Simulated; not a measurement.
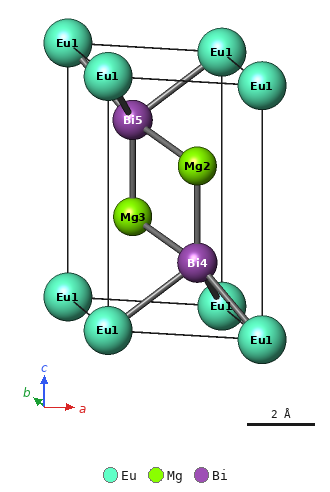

Fig. 1: The structure as given in the input (ball-and-stick view of the cell of the calculation, seen slightly off an axis; atoms are numbered from 1 in the order of the input).

**Geometry relaxation of EuMg₂Bi₂ (part 1 of 2)**

EuMg₂Bi₂ (P-3m1, 5 atoms in the cell), computed with DFT PBE+U, scalar-relativistic, plane waves, PAW, Ueff = 6 eV on Eu f, spin-polarised.

The structure derives from an entry of the Crystallography Open Database. Figures and captions count atoms from 1; the log counts them from 0 in places.

The program's output
```
Eu: projections on atomic orbitals take those of the free atom [Kr 4d10] 4f7 5s2 5p6 5d0 6s2, of charge +0.00 (hamiltonian.pseudopotentials.projection_atoms); the dataset's partial waves leave at most 1.0e-3 of an orbital's norm unspanned inside its sphere
Mg: projections on atomic orbitals take those of the free atom [He] 2s2 2p6 3s2, of charge +0.00 (hamiltonian.pseudopotentials.projection_atoms); the dataset's partial waves leave at most 2.0e-8 of an orbital's norm unspanned inside its sphere
Bi: projections on atomic orbitals take those of the free atom [Xe 4f14] 5d10 6s2 6p3, of charge +0.00 (hamiltonian.pseudopotentials.projection_atoms); the dataset's partial waves leave at most 4.7e-5 of an orbital's norm unspanned inside its sphere
hamiltonian.hubbard.sites[].starting_ns: atoms 0 take their starting occupation matrices from start.occupation_matrices, whose run converged (SHA-256 )
Engine: dft, aarch64-unknown-linux-gnu
Pseudopotentials: kind: paw
Pseudopotential: Eu, paw, valence charge 17, recommended cutoff 420 eV (normal), Eu.paw
Pseudopotential: Mg, paw, valence charge 10, recommended cutoff 420 eV (normal), Mg.paw
Pseudopotential: Bi, paw, valence charge 15, recommended cutoff 420 eV (normal), Bi.paw
Functional definition: PBE
  parameter kappa = 0.804
  parameter beta = 0.06672455060314922
  exchange = pbe_x(kappa = kappa, mu = beta*pi^2/3)
  correlation = pbe_c(beta = beta)
Crystal: 5 atoms, lattice volume = 156.046 Å³
Basis set: ecut = 420 eV, 3015 PW (Γ), exchange–correlation on 72×72×108 points (8 copies of the dense FFT grid, shifted against one another)
Bands: 45, of which v1, the nominal top of the filled ones, is band 34 counted from 1 (33 counted from 0)
Symmetry: 12 space group operations
Space group: P-3m1 (ITA 164), of the structure as read, at distance tolerance 5.4e-5 Å
Magnetic group: BNS 164.85 (UNI 1315), of the structure as read, at distance tolerance 5.4e-5 Å
k-points: 24 of 144
Non-local potential: Eu, projectors of the file, l = 0: 3, l = 1: 2, l = 2: 2, l = 3: 3
Non-local potential: Mg, projectors of the file, l = 0: 3, l = 1: 2, l = 2: 1
Non-local potential: Bi, projectors of the file, l = 0: 2, l = 1: 2, l = 2: 2, l = 3: 2
PAW form: soft (Blöchl's): semilocal exchange-correlation on the pseudo side does not see the compensation charge
PAW one-centre angular grid: Eu, 590 points (default); XC on 64 Gauss nodes
PAW one-centre angular grid: Mg, 110 points (default); XC on 64 Gauss nodes
PAW one-centre angular grid: Bi, 590 points (default); XC on 64 Gauss nodes
Initial density: superposition of atomic densities (chi_scale 0.1, normalization cell)
Starting moments: Σ|m| = 7.65 μB on 1 of 5 sites
Initial wavefunctions: pseudopotential atomic-orbital guess
Functional: x = pbe(κ = 0.804, μ = 0.2195149727645171), c = pbe(β = 0.06672455060314922)
SCF iter   1: F=—  HF=-37408.581489 eV  |F-HF|=—  |Δ(HF+E_count)|=         —  Δρ=1.56e-1 (↑1.56e-1 ↓1.16e-1)  dr2=5.09e0  dr2_m=2.62e1  M=7.000 μB ∫|m|=7.718 μB  β_m=1.00  ethr=3.10e-3  ⟨swp⟩=7.5  Hψ=8846  notcnv=0
preconditioner: auto → Resta (q_TF=auto, 2.370 Å⁻¹)  ε∞=4.3  [insulator: Δε(μ)=0.201 eV  Ē_g=7.841 eV  σ=0.050 eV  W_gap=0.99  n_scr=34 (ndim 8)  ℏωp=14.3 eV  f_vac=0.009  D(μ)=0.00/eV (n_scr^D=0)  ε∞_Penn≈4.3]
spin=Collinear: Resta preconditioning applied to the charge; magnetization (m = ρ↑ − ρ↓) channel mixes plain (no charge-response kernel on spin).
SCF iter   2: F=—  HF=-37402.678707 eV  |F-HF|=—  |Δ(HF+E_count)|=    5.90e0  Δρ=2.92e-2 (↑2.92e-2 ↓1.36e-2)  dr2=1.39e0  dr2_m=5.24e-1  M=7.000 μB ∫|m|=7.388 μB  β_m=1.00  ethr=3.10e-3  ⟨swp⟩=3.2  Hψ=5154  notcnv=0  defer=194
SCF iter   3: F=—  HF=-37404.811596 eV  |F-HF|=—  |Δ(HF+E_count)|=    2.13e0  Δρ=6.59e-3 (↑6.59e-3 ↓4.55e-3)  dr2=2.48e-1  dr2_m=6.27e-3  M=7.000 μB ∫|m|=7.272 μB  β_m=1.00  ethr=2.08e-3  ⟨swp⟩=3.7  Hψ=3445  notcnv=0  defer=186
SCF iter   4: F=—  HF=-37407.022534 eV  |F-HF|=—  |Δ(HF+E_count)|=    2.21e0  Δρ=2.96e-3 (↑2.96e-3 ↓1.98e-3)  dr2=4.34e-2  dr2_m=5.33e-3  M=7.000 μB ∫|m|=7.240 μB  β_m=0.30  ethr=3.70e-4  ⟨swp⟩=3.8  Hψ=4334  notcnv=0  defer=180
SCF iter   5: F=—  HF=-37408.686572 eV  |F-HF|=—  |Δ(HF+E_count)|=    1.66e0  Δρ=3.24e-3 (↑9.04e-4 ↓3.24e-3)  dr2=1.15e-2  dr2_m=4.80e-3  M=7.000 μB ∫|m|=7.240 μB  β_m=1.00  ethr=6.47e-5  ⟨swp⟩=3.5  Hψ=3942  notcnv=0  defer=163
SCF iter   6: F=—  HF=-37409.331205 eV  |F-HF|=—  |Δ(HF+E_count)|=   6.45e-1  Δρ=2.03e-3 (↑2.03e-3 ↓1.14e-3)  dr2=2.07e-3  dr2_m=3.33e-3  M=7.000 μB ∫|m|=7.226 μB  β_m=0.30  ethr=1.72e-5  ⟨swp⟩=2.7  Hψ=4030  notcnv=0  defer=160
SCF iter   7: F=—  HF=-37409.649834 eV  |F-HF|=—  |Δ(HF+E_count)|=   3.19e-1  Δρ=1.50e-3 (↑5.65e-4 ↓1.50e-3)  dr2=1.50e-3  dr2_m=1.41e-3  M=7.000 μB ∫|m|=7.227 μB  β_m=1.00  ethr=3.09e-6  ⟨swp⟩=2.6  Hψ=4105  notcnv=0  defer=156
Mixer restart at iter 7: flushing history
SCF iter   8: F=—  HF=-37409.804387 eV  |F-HF|=—  |Δ(HF+E_count)|=         —  Δρ=8.70e-4 (↑8.70e-4 ↓4.20e-4)  dr2=4.22e-4  dr2_m=5.72e-4  M=7.000 μB ∫|m|=7.224 μB  β_m=0.30  ethr=2.24e-6  ⟨swp⟩=2.3  Hψ=3531  notcnv=0  defer=156
SCF iter   9: F=—  HF=-37409.865719 eV  |F-HF|=—  |Δ(HF+E_count)|=   6.13e-2  Δρ=5.26e-4 (↑4.63e-4 ↓5.26e-4)  dr2=6.02e-5  dr2_m=3.39e-4  M=7.000 μB ∫|m|=7.224 μB  β_m=1.00  ethr=6.31e-7  ⟨swp⟩=2.0  Hψ=3470  notcnv=0  defer=156
SCF iter  10: F=—  HF=-37409.897931 eV  |F-HF|=—  |Δ(HF+E_count)|=   3.22e-2  Δρ=2.12e-4 (↑1.23e-4 ↓2.12e-4)  dr2=5.01e-5  dr2_m=3.19e-5  M=7.000 μB ∫|m|=7.225 μB  β_m=0.30  ethr=8.99e-8  ⟨swp⟩=3.0  Hψ=4108  notcnv=0  defer=154
Mixer restart at iter 10: flushing history
spin-set hold released at iteration 10 (settled: charge residual and site-moment steps within their bounds): the magnetisation degrees of freedom join the quasi-Newton model from the next iteration; the mixer history was flushed
SCF iter  11: F=—  HF=-37409.911701 eV  |F-HF|=—  |Δ(HF+E_count)|=   1.38e-2  Δρ=2.48e-4 (↑1.62e-4 ↓2.48e-4)  dr2=3.35e-5  dr2_m=5.59e-5  M=7.000 μB ∫|m|=7.224 μB  β_m=0.64  ethr=7.47e-8  ⟨swp⟩=2.9  Hψ=3430  notcnv=0  defer=154
SCF iter  12: F=—  HF=-37409.925674 eV  |F-HF|=—  |Δ(HF+E_count)|=   1.40e-2  Δρ=2.11e-4 (↑2.11e-4 ↓1.25e-4)  dr2=1.39e-5  dr2_m=3.99e-5  M=7.000 μB ∫|m|=7.223 μB  β_m=0.82  ethr=5.01e-8  ⟨swp⟩=3.1  Hψ=4444  notcnv=0  defer=154
SCF iter  13: F=—  HF=-37409.925698 eV  |F-HF|=—  |Δ(HF+E_count)|=   2.37e-5  Δρ=5.13e-5 (↑5.13e-5 ↓3.91e-5)  dr2=1.09e-5  dr2_m=3.57e-7  M=7.000 μB ∫|m|=7.223 μB  β_m=0.73  ethr=2.08e-8  ⟨swp⟩=2.0  Hψ=3281  notcnv=0  defer=154
SCF iter  14: F=—  HF=-37409.925694 eV  |F-HF|=—  |Δ(HF+E_count)|=   3.70e-6  Δρ=4.12e-5 (↑4.12e-5 ↓1.07e-5)  dr2=2.04e-6  dr2_m=8.57e-7  M=7.000 μB ∫|m|=7.223 μB  β_m=0.67  ethr=1.63e-8  ⟨swp⟩=2.0  Hψ=3184  notcnv=0  defer=154
SCF iter  15: F=—  HF=-37409.925694 eV  |F-HF|=—  |Δ(HF+E_count)|=   9.60e-8  Δρ=1.03e-5 (↑1.03e-5 ↓4.58e-6)  dr2=3.32e-7  dr2_m=4.96e-8  M=7.000 μB ∫|m|=7.223 μB  β_m=0.84  ethr=3.04e-9  ⟨swp⟩=2.0  Hψ=3195  notcnv=0  defer=154
SCF iter  16: F=-37409.925695 eV  HF=-37409.925695 eV  |F-HF|=8.05e-9  |Δ(HF+E_count)|=   3.80e-7  Δρ=1.57e-6 (↑1.57e-6 ↓7.57e-7)  dr2=1.08e-8  dr2_m=7.90e-10  M=7.000 μB ∫|m|=7.223 μB  ethr=1.49e-10  ⟨swp⟩=16.3  Hψ=13221  notcnv=0
SCF 1 converged in 16 iterations: F = -37409.925695 eV  dr2 = 1.08e-8
  greatest PAW one-centre occupation: 1.000 electrons in one spin orbital (limit 2), on the Eu atom at site 0 (counted from 0), in its partial waves of l = 0
relax step   1: F+E_penalty+E_count = -37409.92569477 eV  Δ(F+E_penalty+E_count) = +0.000e0 eV  max|allowed force component| = 2.194e-2 eV/Å  Δτ_max = 0.0000 Å  P = +1.082 GPa  Ω = 156.046 Å³  fix = [volume]  reactions: volume +1.082 GPa  (16 SCF iters, dr2 threshold 1.00e-7 eV, accepted)
Initial density: handed on by an earlier stage of this run
Starting moments: Σ|m| = 7.65 μB on 1 of 5 sites; this step starts from the density that it was given
Initial wavefunctions: those handed on with the density
iter 1 solved again at ethr=4.44e-7 eV; its pass at ethr=3.10e-3 eV (dr2=2.98e-4 eV) is discarded
SCF iter   1: F=—  HF=-37409.925800 eV  |F-HF|=—  |Δ(HF+E_count)|=         —  Δρ=9.49e-5 (↑9.49e-5 ↓9.20e-5)  dr2=2.86e-4  dr2_m=6.39e-7  M=7.000 μB ∫|m|=7.223 μB  β_m=0.30  ethr=4.44e-7  ⟨swp⟩=2.9  Hψ=10266  notcnv=0
preconditioner: auto → Resta (q_TF=auto, 2.370 Å⁻¹)  ε∞=4.4  [insulator: Δε(μ)=0.277 eV  Ē_g=7.768 eV  σ=0.050 eV  W_gap=1.00  n_scr=34 (ndim 8)  ℏωp=14.3 eV  f_vac=0.027  D(μ)=0.00/eV (n_scr^D=0)  ε∞_Penn≈4.4]
spin=Collinear: Resta preconditioning applied to the charge; magnetization (m = ρ↑ − ρ↓) channel mixes plain (no charge-response kernel on spin).
SCF iter   2: F=—  HF=-37409.925758 eV  |F-HF|=—  |Δ(HF+E_count)|=   4.15e-5  Δρ=6.41e-5 (↑6.41e-5 ↓6.24e-5)  dr2=9.81e-5  dr2_m=3.44e-7  M=7.000 μB ∫|m|=7.223 μB  β_m=0.52  ethr=4.26e-7  ⟨swp⟩=1.1  Hψ=2163  notcnv=0
SCF iter   3: F=—  HF=-37409.925742 eV  |F-HF|=—  |Δ(HF+E_count)|=   1.65e-5  Δρ=1.37e-5 (↑1.30e-5 ↓1.37e-5)  dr2=1.13e-6  dr2_m=1.15e-8  M=7.000 μB ∫|m|=7.223 μB  β_m=0.65  ethr=1.46e-7  ⟨swp⟩=2.0  Hψ=2424  notcnv=0
SCF iter   4: F=—  HF=-37409.925745 eV  |F-HF|=—  |Δ(HF+E_count)|=   3.52e-6  Δρ=7.84e-6 (↑7.84e-6 ↓4.15e-6)  dr2=2.07e-7  dr2_m=1.46e-8  M=7.000 μB ∫|m|=7.223 μB  β_m=0.60  ethr=1.69e-9  ⟨swp⟩=2.1  Hψ=3330  notcnv=0
SCF iter   5: F=—  HF=-37409.925745 eV  |F-HF|=—  |Δ(HF+E_count)|=   1.84e-8  Δρ=2.50e-6 (↑2.50e-6 ↓2.12e-6)  dr2=5.01e-8  dr2_m=6.84e-10  M=7.000 μB ∫|m|=7.223 μB  β_m=0.75  ethr=3.10e-10  ⟨swp⟩=2.0  Hψ=3199  notcnv=0
SCF iter   6: F=—  HF=-37409.925745 eV  |F-HF|=—  |Δ(HF+E_count)|=   1.60e-8  Δρ=6.76e-7 (↑6.76e-7 ↓6.42e-7)  dr2=8.37e-9  dr2_m=2.10e-11  M=7.000 μB ∫|m|=7.223 μB  β_m=0.87  ethr=7.48e-11  ⟨swp⟩=2.0  Hψ=2761  notcnv=0
SCF iter   7: F=-37409.925745 eV  HF=-37409.925745 eV  |F-HF|=8.95e-10  |Δ(HF+E_count)|=   5.05e-9  Δρ=2.32e-7 (↑2.32e-7 ↓2.26e-7)  dr2=6.72e-10  dr2_m=1.23e-12  M=7.000 μB ∫|m|=7.223 μB  ethr=1.25e-11  ⟨swp⟩=3.8  Hψ=7335  notcnv=0
SCF 2 converged in 7 iterations: F = -37409.925745 eV  dr2 = 6.72e-10
relax step   2: F+E_penalty+E_count = -37409.92574537 eV  Δ(F+E_penalty+E_count) = -5.060e-5 eV  max|allowed force component| = 1.508e-2 eV/Å  Δτ_max = 0.0062 Å  P = +1.105 GPa  Ω = 156.046 Å³  energy of the carried Pulay correction = -1.783e-17 eV  fix = [volume]  reactions: volume +1.105 GPa  (7 SCF iters, dr2 threshold 3.01e-8 eV, accepted)
iter 1 solved again at ethr=6.26e-8 eV; its pass at ethr=3.10e-3 eV (dr2=4.19e-5 eV) is discarded
SCF iter   1: F=—  HF=-37409.925792 eV  |F-HF|=—  |Δ(HF+E_count)|=         —  Δρ=3.71e-5 (↑3.71e-5 ↓3.67e-5)  dr2=3.94e-5  dr2_m=2.01e-7  M=7.000 μB ∫|m|=7.223 μB  β_m=0.30  ethr=6.26e-8  ⟨swp⟩=3.1  Hψ=10203  notcnv=0
preconditioner: auto → Resta (q_TF=auto, 2.370 Å⁻¹)  ε∞=4.4  [insulator: Δε(μ)=0.274 eV  Ē_g=7.767 eV  σ=0.050 eV  W_gap=1.00  n_scr=34 (ndim 8)  ℏωp=14.3 eV  f_vac=0.027  D(μ)=0.00/eV (n_scr^D=0)  ε∞_Penn≈4.4]
spin=Collinear: Resta preconditioning applied to the charge; magnetization (m = ρ↑ − ρ↓) channel mixes plain (no charge-response kernel on spin).
SCF iter   2: F=—  HF=-37409.925781 eV  |F-HF|=—  |Δ(HF+E_count)|=   1.10e-5  Δρ=2.56e-5 (↑2.56e-5 ↓2.53e-5)  dr2=1.38e-5  dr2_m=1.12e-7  M=7.000 μB ∫|m|=7.223 μB  β_m=0.53  ethr=5.88e-8  ⟨swp⟩=1.1  Hψ=2163  notcnv=0
SCF iter   3: F=—  HF=-37409.925785 eV  |F-HF|=—  |Δ(HF+E_count)|=   3.56e-6  Δρ=5.54e-6 (↑5.20e-6 ↓5.54e-6)  dr2=1.74e-7  dr2_m=5.22e-9  M=7.000 μB ∫|m|=7.223 μB  β_m=0.67  ethr=2.06e-8  ⟨swp⟩=2.0  Hψ=2424  notcnv=0
SCF iter   4: F=—  HF=-37409.925785 eV  |F-HF|=—  |Δ(HF+E_count)|=   5.54e-9  Δρ=3.06e-6 (↑3.06e-6 ↓1.58e-6)  dr2=2.95e-8  dr2_m=2.43e-9  M=7.000 μB ∫|m|=7.223 μB  β_m=0.60  ethr=2.60e-10  ⟨swp⟩=2.0  Hψ=3341  notcnv=0
SCF iter   5: F=—  HF=-37409.925785 eV  |F-HF|=—  |Δ(HF+E_count)|=   6.13e-9  Δρ=9.45e-7 (↑9.45e-7 ↓7.84e-7)  dr2=6.27e-9  dr2_m=1.20e-10  M=7.000 μB ∫|m|=7.223 μB  β_m=0.73  ethr=4.41e-11  ⟨swp⟩=2.0  Hψ=3262  notcnv=0
SCF iter   6: F=—  HF=-37409.925785 eV  |F-HF|=—  |Δ(HF+E_count)|=  6.11e-10  Δρ=2.42e-7 (↑2.42e-7 ↓2.27e-7)  dr2=9.67e-10  dr2_m=5.63e-12  M=7.000 μB ∫|m|=7.223 μB  β_m=0.86  ethr=9.36e-12  ⟨swp⟩=2.0  Hψ=2797  notcnv=0
SCF iter   7: F=-37409.925785 eV  HF=-37409.925785 eV  |F-HF|=1.09e-10  |Δ(HF+E_count)|=  4.80e-10  Δρ=8.52e-8 (↑8.52e-8 ↓8.19e-8)  dr2=9.87e-11  dr2_m=2.96e-13  M=7.000 μB ∫|m|=7.223 μB  ethr=1.44e-12  ⟨swp⟩=3.1  Hψ=6698  notcnv=0
SCF 3 converged in 7 iterations: F = -37409.925785 eV  dr2 = 9.87e-11
relax step   3: F+E_penalty+E_count = -37409.92578463 eV  Δ(F+E_penalty+E_count) = -3.925e-5 eV  max|allowed force component| = 5.769e-4 eV/Å  Δτ_max = 0.0025 Å  P = +1.096 GPa  Ω = 156.046 Å³  energy of the carried Pulay correction = +2.378e-17 eV  fix = [volume]  reactions: volume +1.096 GPa  (7 SCF iters, dr2 threshold 1.42e-8 eV, accepted)
Initial wavefunctions: pseudopotential atomic-orbital guess (no wavefunctions were taken with the density)
iter 1 solved again at ethr=8.10e-7 eV; its pass at ethr=3.10e-3 eV (dr2=5.43e-4 eV) is discarded
SCF iter   1: F=—  HF=-37409.925791 eV  |F-HF|=—  |Δ(HF+E_count)|=         —  Δρ=7.96e-7 (↑7.96e-7 ↓5.79e-7)  dr2=2.73e-9  dr2_m=1.46e-10  M=7.000 μB ∫|m|=7.223 μB  β_m=0.30  ethr=8.10e-7  ⟨swp⟩=3.6  Hψ=16239  notcnv=0
eigensolver tolerance schedule: the retry pair's looser diagonalisation over-reported the residual by 198565.02 of it (diagonalisation noise at an unbounded share of the residual, at the tolerance the schedule requests for it); recorded, not acted on — ethr = c·dr2/N_el stays at c = 1.0e-1
preconditioner: auto → Resta (q_TF=auto, 2.370 Å⁻¹)  ε∞=4.4  [insulator: Δε(μ)=0.275 eV  Ē_g=7.767 eV  σ=0.050 eV  W_gap=1.00  n_scr=34 (ndim 8)  ℏωp=14.3 eV  f_vac=0.027  D(μ)=0.00/eV (n_scr^D=0)  ε∞_Penn≈4.4]
spin=Collinear: Resta preconditioning applied to the charge; magnetization (m = ρ↑ − ρ↓) channel mixes plain (no charge-response kernel on spin).
SCF iter   2: F=—  HF=-37409.925791 eV  |F-HF|=—  |Δ(HF+E_count)|=   5.19e-8  Δρ=3.88e-7 (↑3.88e-7 ↓2.63e-7)  dr2=5.21e-10  dr2_m=5.79e-11  M=7.000 μB ∫|m|=7.223 μB  β_m=0.27  ethr=4.08e-12  ⟨swp⟩=4.8  Hψ=7335  notcnv=0
SCF iter   3: F=—  HF=-37409.925791 eV  |F-HF|=—  |Δ(HF+E_count)|=  2.91e-11  Δρ=2.81e-7 (↑2.81e-7 ↓2.09e-7)  dr2=2.86e-10  dr2_m=3.34e-11  M=7.000 μB ∫|m|=7.223 μB  β_m=0.64  ethr=1.00e-12  ⟨swp⟩=1.0  Hψ=2160  notcnv=0
SCF iter   4: F=—  HF=-37409.925791 eV  |F-HF|=—  |Δ(HF+E_count)|=  7.28e-11  Δρ=7.69e-8 (↑7.69e-8 ↓4.34e-8)  dr2=2.61e-11  dr2_m=1.63e-12  M=7.000 μB ∫|m|=7.223 μB  β_m=0.56  ethr=1.00e-12  ⟨swp⟩=2.0  Hψ=2698  notcnv=0
SCF iter   5: F=—  HF=-37409.925791 eV  |F-HF|=—  |Δ(HF+E_count)|=    0.00e0  Δρ=4.78e-8 (↑4.78e-8 ↓3.37e-8)  dr2=1.39e-11  dr2_m=2.54e-13  M=7.000 μB ∫|m|=7.223 μB  β_m=0.78  ethr=1.00e-12  ⟨swp⟩=1.0  Hψ=2160  notcnv=0
SCF iter   6: F=—  HF=-37409.925791 eV  |F-HF|=—  |Δ(HF+E_count)|=  7.28e-12  Δρ=2.71e-8 (↑2.71e-8 ↓1.71e-8)  dr2=3.68e-12  dr2_m=9.18e-14  M=7.000 μB ∫|m|=7.223 μB  β_m=0.89  ethr=1.00e-12  ⟨swp⟩=1.0  Hψ=2160  notcnv=0
SCF iter   7: F=—  HF=-37409.925791 eV  |F-HF|=—  |Δ(HF+E_count)|=  1.46e-11  Δρ=9.82e-9 (↑9.82e-9 ↓6.74e-9)  dr2=6.64e-13  dr2_m=1.78e-14  M=7.000 μB ∫|m|=7.223 μB  β_m=0.89  ethr=1.00e-12  ⟨swp⟩=4.0  Hψ=6385  notcnv=0
Mixer restart at iter 7: flushing history
SCF iter   8: F=—  HF=-37409.925791 eV  |F-HF|=—  |Δ(HF+E_count)|=         —  Δρ=9.12e-9 (↑9.12e-9 ↓5.80e-9)  dr2=5.22e-13  dr2_m=2.09e-14  M=7.000 μB ∫|m|=7.223 μB  β_m=0.89  ethr=1.00e-12  ⟨swp⟩=1.0  Hψ=2160  notcnv=0
SCF iter   9: F=-37409.925791 eV  HF=-37409.925791 eV  |F-HF|=4.37e-11  |Δ(HF+E_count)|=   3.46e-9  Δρ=4.00e-8 (↑4.00e-8 ↓2.42e-9)  dr2=2.39e-12  dr2_m=5.98e-13  M=7.000 μB ∫|m|=7.223 μB  ethr=1.00e-12  ⟨swp⟩=3.8  Hψ=4974  notcnv=0
SCF 4 converged in 9 iterations: F = -37409.925791 eV  dr2 = 2.39e-12
relax step   4: F+E_penalty+E_count = -37409.92579128 eV  Δ(F+E_penalty+E_count) = -6.649e-6 eV  max|allowed force component| = 5.783e-4 eV/Å  Δτ_max = 0.0000 Å  P = +1.097 GPa  Ω = 156.046 Å³  fix = [volume]  reactions: volume +1.097 GPa  stress off target by 7.83e-4 GPa on what of the cell is left free  SCF on the basis re-selected at this cell (its energy is not comparable with the rows above)  (9 SCF iters)
```

Run time: the PBE+U fixed-volume relaxation behind this (5 atoms in its input) needed 30 s of wall time on 4 threads of Arm Neoverse V1, with a peak memory of 0.78 GiB. The command was `dft run input.yaml --threads 4 --pin off --max-ram 10240MiB --backend cpu --events-out ev --progress --plain --runs-dir out`. The host was shared, and the program was a development build.
